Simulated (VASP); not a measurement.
# YCo3B2: the relaxed cell at several levels

Which functional gives the lattice of YCo3B2 as experiment finds it, and is a dearer one worth its cost? The levels: PBEsol, LDA, PBE, r2SCAN and PBEsol + D3(BJ). The start is a cell from a database of measured crystal structures.

Calculated with VASP 6.6.1; PBEsol, spin-polarised from a ferromagnetic start; plane waves and PAW (Y_sv, Co, B), in the first sound run; inputs show where later runs differ.

### Step 1. The starting structure

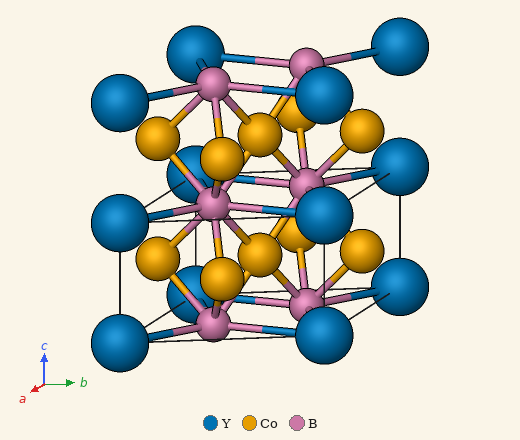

The cell as given, slightly off an axis (yttrium blue, cobalt orange, boron pink). 1×1×2 cells are drawn. Some periodic images of atoms are drawn too.

As a file:

```cif
data_structure
_symmetry_space_group_name_H-M 'P 1'
_symmetry_Int_Tables_number 1
_cell_length_a 5.0510
_cell_length_b 5.0510
_cell_length_c 3.0350
_cell_angle_alpha 90.000
_cell_angle_beta 90.000
_cell_angle_gamma 120.000
_cell_volume 67.06
loop_
_atom_site_label
_atom_site_type_symbol
_atom_site_fract_x
_atom_site_fract_y
_atom_site_fract_z
_atom_site_occupancy
Y1 Y 0.00000 0.00000 0.00000 1
Co2 Co 0.50000 0.00000 0.50000 1
Co3 Co 0.50000 0.50000 0.50000 1
Co4 Co 0.00000 0.50000 0.50000 1
B5 B 0.33333 0.66667 0.00000 1
B6 B 0.66667 0.33333 0.00000 1
```

### Step 2. Relaxation with PBEsol

The start need not lie at this functional's minimum. ISIF = 3 frees volume, shape and positions, and EDIFFG sets the threshold on forces and stress at which the search stops. PBEsol restores the gradient expansion of exchange and is tuned for the cells of solids.

INCAR reads:

```
SYSTEM = YCo3B2
PREC = Accurate
ENCUT = 520
EDIFF = 1E-06
NELM = 100
ISMEAR = -1
SIGMA = 0.05
LREAL = .FALSE.
ALGO = Normal
GGA = PS
NBANDS = 35
ISPIN = 2
MAGMOM = 0 2 2 2 0 0
LASPH = .TRUE.
LMAXMIX = 4
LORBIT = 11
LWAVE = .FALSE.
LCHARG = .FALSE.
KPAR = 2
IBRION = 2
NSW = 60
ISIF = 3
EDIFFG = -0.01
```

POSCAR reads:

```
YCo3B2
1.0
    5.0510000000      0.0000000000      0.0000000000
   -2.5255000000      4.3742943145      0.0000000000
    0.0000000000      0.0000000000      3.0350000000
Y Co B
1 3 2
Direct
    0.0000000000      0.0000000000      0.0000000000
    0.5000000000      0.0000000000      0.5000000000
    0.5000000000      0.5000000000      0.5000000000
    0.0000000000      0.5000000000      0.5000000000
    0.3333333333      0.6666666667      0.0000000000
    0.6666666667      0.3333333333      0.0000000000
```

KPOINTS reads:

```
Automatic mesh
0
Gamma
5 5 7
0 0 0
```

Potentials, in the order of the species: Y_sv, Co and B (PBE family, release 64).

Launch:

```sh
$ mpirun -np 2 vasp_std
```

Log:

```text
[banner, memory and clock lines left out]
running    2 mpi-ranks, on    1 nodes
 distrk:  each k-point on    1 cores,    2 groups
 distr:  one band on    1 cores,    1 groups

 POSCAR found type information on POSCAR Y CoB
 POSCAR found :  3 types and       6 ions
|                                                                             |
|               ----> ADVICE to this user running VASP <----                  |
|                                                                             |
|     You enforced a specific xc type in the INCAR file but a different       |
|     [... a line on the potential file left out ...]
|     I HOPE YOU KNOW WHAT YOU ARE DOING!                                     |
|                                                                             |

 LDA part: xc-table for (Slater+PW92), standard interpolation
 POSCAR, INCAR and KPOINTS ok, starting setup
 FFT: planning ... GRIDC
 FFT: planning ... GRID_SOFT
 FFT: planning ... GRID
 WAVECAR not read
 entering main loop
       N       E                     dE             d eps       ncg     rms          rms(c)
DAV:   1     0.316383240371E+03    0.31638E+03   -0.19539E+04  2800   0.150E+03
DAV:   2    -0.276222394322E+02   -0.34401E+03   -0.32346E+03  2815   0.352E+02
DAV:   3    -0.545481826307E+02   -0.26926E+02   -0.25085E+02  3212   0.108E+02
DAV:   4    -0.558984990218E+02   -0.13503E+01   -0.13348E+01  4206   0.203E+01
DAV:   5    -0.559195431790E+02   -0.21044E-01   -0.21019E-01  3469   0.245E+00    0.572E+01
DAV:   6    -0.732332265665E+02   -0.17314E+02   -0.12209E+02  3337   0.150E+02    0.460E+01
DAV:   7    -0.476073371603E+02    0.25626E+02   -0.10239E+02  3273   0.110E+02    0.202E+01
DAV:   8    -0.475407560776E+02    0.66581E-01   -0.56137E+00  3283   0.127E+01    0.177E+01
DAV:   9    -0.474437938318E+02    0.96962E-01   -0.25348E-01  4275   0.355E+00    0.131E+01
DAV:  10    -0.473210051083E+02    0.12279E+00   -0.31262E-01  3410   0.675E+00    0.303E+00
DAV:  11    -0.473160194700E+02    0.49856E-02   -0.33682E-02  3560   0.111E+00    0.184E+00
DAV:  12    -0.473142222154E+02    0.17973E-02   -0.25440E-03  3919   0.318E-01    0.113E+00
DAV:  13    -0.473135677813E+02    0.65443E-03   -0.16823E-03  3834   0.237E-01    0.316E-01
DAV:  14    -0.473135396922E+02    0.28089E-04   -0.34056E-04  3389   0.110E-01    0.187E-01
DAV:  15    -0.473135230395E+02    0.16653E-04   -0.54468E-05  4275   0.560E-02    0.561E-02
DAV:  16    -0.473135233663E+02   -0.32684E-06   -0.82209E-06  3259   0.182E-02
   1 F= -.47313523E+02 E0= -.47295867E+02  d E =-.473135E+02  mag=    -0.1540
 curvature:   0.00 expect dE= 0.000E+00 dE for cont linesearch  0.000E+00
 trial: gam= 0.00000 g(F)=  0.425E-47 g(S)=  0.609E+00 ort = 0.000E+00 (trialstep = 0.100E+01)
 search vector abs. value=  0.609E+00
 bond charge predicted
       N       E                     dE             d eps       ncg     rms          rms(c)
DAV:   1    -0.558865850783E+02   -0.85731E+01   -0.94206E+01  3484   0.103E+02    0.372E+01
DAV:   2    -0.666789344294E+02   -0.10792E+02   -0.97423E+01  3488   0.138E+02    0.453E+01
DAV:   3    -0.475099208010E+02    0.19169E+02   -0.56366E+01  3271   0.915E+01    0.826E+00
DAV:   4    -0.473449818225E+02    0.16494E+00   -0.35463E+00  3102   0.999E+00    0.582E+00
DAV:   5    -0.473054678612E+02    0.39514E-01   -0.37500E-01  4490   0.281E+00    0.589E+00
DAV:   6    -0.472877194493E+02    0.17748E-01   -0.80744E-02  4757   0.212E+00    0.238E+00
DAV:   7    -0.472893230631E+02   -0.16036E-02   -0.30943E-02  4968   0.141E+00    0.110E+00
DAV:   8    -0.472904070160E+02   -0.10840E-02   -0.66345E-03  4808   0.415E-01    0.814E-01
DAV:   9    -0.472903680421E+02    0.38974E-04   -0.80380E-04  3429   0.140E-01    0.555E-01
DAV:  10    -0.472902539085E+02    0.11413E-03   -0.41633E-04  4170   0.909E-02    0.188E-01
DAV:  11    -0.472902543502E+02   -0.44169E-06   -0.49610E-05  3684   0.397E-02    0.664E-02
DAV:  12    -0.472902492881E+02    0.50621E-05   -0.15887E-05  4058   0.292E-02    0.384E-02
DAV:  13    -0.472902488578E+02    0.43035E-06   -0.29064E-06  3122   0.128E-02
   2 F= -.47290249E+02 E0= -.47274034E+02  d E =0.232745E-01  mag=    -0.0117
[... from here on, the cycles between the ionic steps are left out ...]
   3 F= -.47471321E+02 E0= -.47453856E+02  d E =-.157798E+00  mag=    -0.0036
   4 F= -.47471332E+02 E0= -.47453892E+02  d E =-.157808E+00  mag=    -0.0033
   5 F= -.47471065E+02 E0= -.47453659E+02  d E =-.157541E+00  mag=    -0.0029
   6 F= -.47471547E+02 E0= -.47454155E+02  d E =-.482431E-03  mag=    -0.0023
   7 F= -.47471642E+02 E0= -.47454249E+02  d E =-.577555E-03  mag=    -0.0020
   8 F= -.47471600E+02 E0= -.47454201E+02  d E =-.535203E-03  mag=    -0.0018
   9 F= -.47471610E+02 E0= -.47454208E+02  d E =-.545660E-03  mag=    -0.0017
  10 F= -.47471635E+02 E0= -.47454231E+02  d E =-.570261E-03  mag=    -0.0016
  11 F= -.47471641E+02 E0= -.47454240E+02  d E =-.575907E-03  mag=    -0.0015
  12 F= -.47471642E+02 E0= -.47454242E+02  d E =-.577108E-03  mag=    -0.0014
  13 F= -.47471874E+02 E0= -.47454578E+02  d E =-.232626E-03  mag=    -0.0011
 trial-energy change:   -0.000233  1 .order   -0.000235   -0.000315   -0.000156
 step:   1.6818(harm=  1.6818)  dis= 0.00000  next Energy=   -47.471954 (dE=-0.312E-03)
 bond charge predicted
       N       E                     dE             d eps       ncg     rms          rms(c)
DAV:   1    -0.474724299456E+02   -0.55470E-03   -0.19829E-02  2898   0.862E-01    0.199E-01
DAV:   2    -0.474722634574E+02    0.16649E-03   -0.14593E-03  3482   0.470E-01    0.183E-01
DAV:   3    -0.474720577807E+02    0.20568E-03   -0.92115E-04  3471   0.403E-01    0.117E-01
DAV:   4    -0.474719397348E+02    0.11805E-03   -0.26223E-04  3910   0.173E-01    0.287E-02
DAV:   5    -0.474719404590E+02   -0.72424E-06   -0.14259E-05  3378   0.331E-02    0.235E-02
DAV:   6    -0.474719397162E+02    0.74278E-06   -0.22377E-06  2804   0.151E-02
  14 F= -.47471940E+02 E0= -.47454763E+02  d E =-.297900E-03  mag=    -0.0009
 curvature:  -0.94 expect dE=-0.925E-05 dE for cont linesearch -0.405E-06
 trial: gam= 0.10323 g(F)=  0.345E-48 g(S)=  0.981E-05 ort =-0.134E-04 (trialstep = 0.101E+01)
 search vector abs. value=  0.115E-04
 reached required accuracy - stopping structural energy minimisation
```

Wall time 4.6 min (2 MPI ranks of Intel Xeon 6975P-C (Granite Rapids), shared host); peak memory 0.56 GiB; 8.7 min of CPU time.

The logs omit lines about the potential files and the build; timing stands in the text.

Parts of OUTCAR (step 2):

```text
ion  position               nearest neighbor table
   1  0.000  0.000  0.000-   5 2.92   6 2.92   5 2.92   6 2.92   6 2.92   5 2.92   3 2.95   4 2.95
                             4 2.95   3 2.95   4 2.95   4 2.95   3 2.95   3 2.95   2 2.95   2 2.95
   2  0.500  0.000  0.500-   5 2.10   6 2.10   5 2.10   6 2.10   3 2.53   4 2.53   3 2.53   4 2.53
                             1 2.95   1 2.95   1 2.95   1 2.95
   3  0.500  0.500  0.500-   5 2.10   6 2.10   5 2.10   6 2.10   2 2.53   2 2.53   4 2.53   4 2.53
                             1 2.95   1 2.95   1 2.95   1 2.95
   4  0.000  0.500  0.500-   5 2.10   6 2.10   5 2.10   6 2.10   2 2.53   2 2.53   3 2.53   3 2.53
                             1 2.95   1 2.95   1 2.95   1 2.95
   5  0.333  0.667  0.000-   2 2.10   2 2.10   4 2.10   4 2.10   3 2.10   3 2.10   1 2.92   1 2.92
                             1 2.92
   6  0.667  0.333  0.000-   2 2.10   2 2.10   4 2.10   4 2.10   3 2.10   3 2.10   1 2.92   1 2.92
                             1 2.92

  LATTYP: Found a hexagonal cell.
 ALAT       =     5.0510000000
 C/A-ratio  =     0.6008711146

 Subroutine GETGRP returns: Found 24 space group operations
 (whereof 24 operations were pure point group operations)

The static configuration has the point symmetry D_6h.

 Found     20 irreducible k-points:

   k-points           NKPTS =     20   k-points in BZ     NKDIM =     20   number of bands    NBANDS=     35

   dimension x,y,z NGX =    40 NGY =   40 NGZ =   24
   dimension x,y,z NGXF=    80 NGYF=   80 NGZF=   48

   ENCUT  =  520.0 eV  38.22 Ry    6.18 a.u.   9.39  9.39  5.64*2*pi/ulx,y,z

   NELECT =      44.0000    total number of electrons

 k-points in reciprocal lattice and weights: Automatic mesh
   0.00000000  0.00000000  0.00000000       0.006
   0.20000000 -0.00000000  0.00000000       0.034
   0.40000000  0.00000000  0.00000000       0.034
   0.20000000  0.20000000  0.00000000       0.034
   0.40000000  0.20000000  0.00000000       0.034
   0.00000000  0.00000000  0.14285714       0.011
   0.20000000 -0.00000000  0.14285714       0.069
   0.40000000  0.00000000  0.14285714       0.069
   0.20000000  0.20000000  0.14285714       0.069
[...]
0.20000000  0.20000000  0.42857143       0.069
   0.40000000  0.20000000  0.42857143       0.069

 average (electrostatic) potential at core
       1 -30.6851       2 -79.6449       3 -79.6449       4 -79.6449       5 -23.9554
       6 -23.9554

 E-fermi :   8.4324

 spin component 1
 k-point     1 :       0.0000    0.0000    0.0000
  band No.  band energies     occupation
    ...
     18       7.7949      1.00000
     19       7.7949      1.00000
     20       8.0153      0.99976
     21       8.0153      0.99976
     22       8.0672      0.99933
     23       8.9715      0.00002
     24       9.8120      0.00000
     25       9.8140      0.00000
     26      10.1077      0.00000
     27      10.1077      0.00000
    ...

 k-point     2 :       0.2000   -0.0000    0.0000
  band No.  band energies     occupation
    ...
     18       7.4703      1.00000
     19       7.5325      1.00000
     20       7.7153      1.00000
     21       7.7352      1.00000
     22       8.0013      0.99982
     23       9.4257      0.00000
     24       9.5930      0.00000
     25      10.0902      0.00000
     26      10.3124      0.00000
     27      10.5805      0.00000
    ...

 k-point     3 :       0.4000    0.0000    0.0000
  band No.  band energies     occupation
    ...
     18       7.1573      1.00000
     19       7.1934      1.00000
     20       7.4591      1.00000
     21       7.8191      1.00000
     22       7.9476      0.99994
     23       9.2920      0.00000
     24       9.7789      0.00000
     25      10.0283      0.00000
     26      11.2060      0.00000
     27      11.5806      0.00000
    ...

 k-point     4 :       0.2000    0.2000    0.0000
  band No.  band energies     occupation
    ...
     18       7.1832      1.00000
     19       7.2350      1.00000
     20       7.6686      1.00000
     21       7.8320      0.99999
     22       7.8378      0.99999
     23       9.3634      0.00000
     24       9.7162      0.00000
     25      10.0169      0.00000
     26      10.9533      0.00000
     27      11.4432      0.00000
    ...

 k-point     5 :       0.4000    0.2000    0.0000
  band No.  band energies     occupation
    ...
     18       7.1866      1.00000
     19       7.3552      1.00000
     20       7.3641      1.00000
     21       7.7542      1.00000
     22       7.9504      0.99993
     23       9.2616      0.00000
     24       9.8575      0.00000
     25       9.9678      0.00000
     26      12.0572      0.00000
     27      12.1280      0.00000
    ...

 k-point     6 :       0.0000    0.0000    0.1429
  band No.  band energies     occupation
    ...
     16       7.6174      1.00000
     17       7.6174      1.00000
     18       7.7096      1.00000
     19       7.7096      1.00000
     20       7.9865      0.99987
     21       8.4877      0.24872
     22       8.4877      0.24872
     23       8.9736      0.00002
     24       9.0671      0.00000
     25       9.9286      0.00000
    ...

  Total        0.0206135      0.0206135      0.0192441      0.0000000     -0.0000000      0.0000000
  in kB        0.5236220      0.5236220      0.4888367      0.0000000     -0.0000000      0.0000000
  external PRESSURE =       0.5120269 kB  Pullay stress =       0.0000000 kB

  energy-cutoff  :      520.00
  volume of cell :       63.07
      direct lattice vectors                 reciprocal lattice vectors
     4.936712639  0.000000000  0.000000000     0.202563948  0.116950350  0.000000000
    -2.468356319  4.275318556 -0.000000000     0.000000000  0.233900699 -0.000000000
    -0.000000000  0.000000000  2.988389109    -0.000000000  0.000000000  0.334628445

 POSITION                                       TOTAL-FORCE (eV/Angst)
 -----------------------------------------------------------------------------------
     -0.00000      0.00000      0.00000        -0.000000      0.000000      0.000000
      2.46836      0.00000      1.49419        -0.000000     -0.000000      0.000000
      1.23418      2.13766      1.49419        -0.000000     -0.000000      0.000000
     -1.23418      2.13766      1.49419        -0.000000      0.000000      0.000000
     -0.00000      2.85021     -0.00000         0.000000      0.000000      0.000000
      2.46836      1.42511      0.00000        -0.000000      0.000000     -0.000000
 -----------------------------------------------------------------------------------
    total drift:                               -0.000000      0.000000     -0.000000

  FREE ENERGIE OF THE ION-ELECTRON SYSTEM (eV)
  ---------------------------------------------------
  free  energy   TOTEN  =       -47.4719397162 eV

  energy  without entropy=      -47.4375860315  energy(sigma->0) =      -47.45476287

 reached required accuracy - stopping structural energy minimisation

 total charge
# of ion       s       p       d       f       tot
--------------------------------------------------
    1        2.249   6.526   1.236   0.082  10.093
    2        0.514   0.653   7.466   0.000   8.633
    3        0.514   0.653   7.466   0.000   8.633
    4        0.514   0.653   7.466   0.000   8.633
    5        0.714   1.098   0.000   0.000   1.812
    6        0.714   1.098   0.000   0.000   1.812
--------------------------------------------------
tot          5.218  10.681  23.635   0.082  39.615

 magnetization (x)
# of ion       s       p       d       f       tot
--------------------------------------------------
    1        0.000   0.000   0.000   0.000   0.000
    2       -0.000  -0.000  -0.000   0.000  -0.000
    3       -0.000  -0.000  -0.000   0.000  -0.000
    4       -0.000  -0.000  -0.000   0.000  -0.000
    5        0.000  -0.000   0.000   0.000   0.000
    6        0.000  -0.000   0.000   0.000   0.000
--------------------------------------------------
tot         -0.000  -0.000  -0.001   0.000  -0.001

[... 6 further parts left out ...]
```

CONTCAR:

```
YCo3B2
   1.00000000000000
     4.9367126388586380    0.0000000000000000    0.0000000000000000
    -2.4683563194293190    4.2753185564211238   -0.0000000000000000
    -0.0000000000000000    0.0000000000000000    2.9883891085488390
  Y               Co              B
     1     3     2
Direct
     0.0000000000000000    0.0000000000000000    0.0000000000000000
     0.5000000000000000    0.0000000000000000    0.5000000000000000
     0.5000000000000000    0.5000000000000000    0.5000000000000000
     0.0000000000000000    0.5000000000000000    0.5000000000000000
     0.3333333332999970    0.6666666667000030    0.0000000000000000
     0.6666666667000030    0.3333333332999970    0.0000000000000000
```

The moments of the start collapse, so the state is non-magnetic; other starts or orders were not tried. The k-mesh is coarse for a metal. The PAW data sets were made with PBE, which is usual practice but a small mismatch for other functionals. The run keeps the 24 symmetry operations of its start, so it cannot find a distortion of lower symmetry.

The steps of the relaxation:

| step | energy less that of the first step (eV) | largest force (eV/Å) | pressure (GPa) | volume (Å³) |
| --- | --- | --- | --- | --- |
| 1 | 0.0000 | 0.0000 | -11.99 | 67.06 |
| 2 | 0.0233 | 0.0000 | 16.01 | 59.26 |
| 3 | -0.1578 | 0.0000 | -0.13 | 63.13 |
| 4 | -0.1578 | 0.0000 | -0.08 | 63.05 |
| 5 | -0.1575 | 0.0000 | 0.57 | 62.92 |
| 6 | -0.1580 | 0.0000 | -0.55 | 63.23 |
| 7 | -0.1581 | 0.0000 | -0.48 | 63.14 |
| 8 | -0.1581 | 0.0000 | -0.15 | 63.08 |
| 9 | -0.1581 | 0.0000 | 0.05 | 63.09 |
| 10 | -0.1581 | 0.0000 | 0.08 | 63.12 |
| 11 | -0.1581 | 0.0000 | -0.10 | 63.13 |
| 12 | -0.1581 | 0.0000 | -0.13 | 63.13 |
| 13 | -0.1584 | 0.0000 | -0.06 | 63.10 |
| 14 | -0.1584 | 0.0000 | 0.05 | 63.07 |

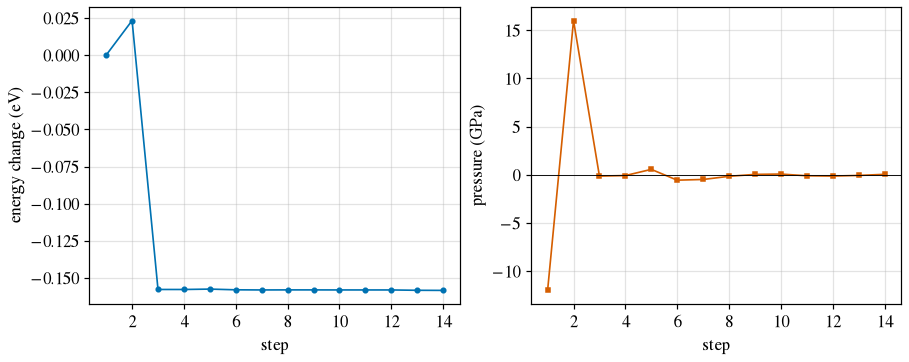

Energy and pressure along the relaxation.

| conventional cell, symmetrised | before | after | change |
| --- | --- | --- | --- |
| a (Å) | 5.051 | 4.937 | -2.3 % |
| b (Å) | 5.051 | 4.937 | -2.3 % |
| c (Å) | 3.035 | 2.988 | -1.5 % |
| volume (Å³/atom) | 11.18 | 10.51 | -5.9 % |

Final coordinates:

```xyz
6
Lattice="4.9367 0.0000 0.0000 -2.4684 4.2753 0.0000 0.0000 0.0000 2.9884" Properties=species:S:1:pos:R:3 pbc="T T T"
Y     0.0000    0.0000    0.0000
Co    2.4684    0.0000    1.4942
Co    1.2342    2.1377    1.4942
Co   -1.2342    2.1377    1.4942
B     0.0000    2.8502    0.0000
B     2.4684    1.4251    0.0000
```

This step gave:

```yaml
electrons: 44
bands: 35
irreducible_k_points: 20
symmetry_operations: 24
free_energy_toten: -47.47 eV
energy_at_zero_smearing: -47.45 eV
fermi_energy: 8.432 eV
pressure: 0.05120 GPa
moment_of_the_cell_from_the_last_line_of_the_log: 0 μB
metallic: yes
scf_cycles_over_all_ionic_steps: 104
```

The spin moment in the PAW sphere vanishes on all atoms.

It ends with forces that vanish by symmetry and a pressure of 0.05 GPa. The volume lies -5.9 % from that of the database's start, which holds the thermal and zero-point expansion of its experiment. The conventional cell has a = 4.937 and c = 2.988 Å. The moments are lost on the way, which shrinks a magnet's cell; a magnetic solution may have been missed.

[end of part 1 of 3]

[Lines on the potential files, build, host, timing and source positions are cut from VASP's logs without a mark.]

[Logs are printed without paths, hosts, clocks, repeated set-up lines and the standing remarks that a program may print on its own settings, such as how far it seeks lower states.]

[Hosts, paths, dates, database ids (printed as entryN), source tags and the programs' standing remarks are cut or masked in the printed files.]

[A measured line is paired with the nearest computed mode of its activity, which favours agreement.]

[In band tables of VASP the shares of atoms and orbitals are scaled to a sum of 1 inside the atoms' spheres.]
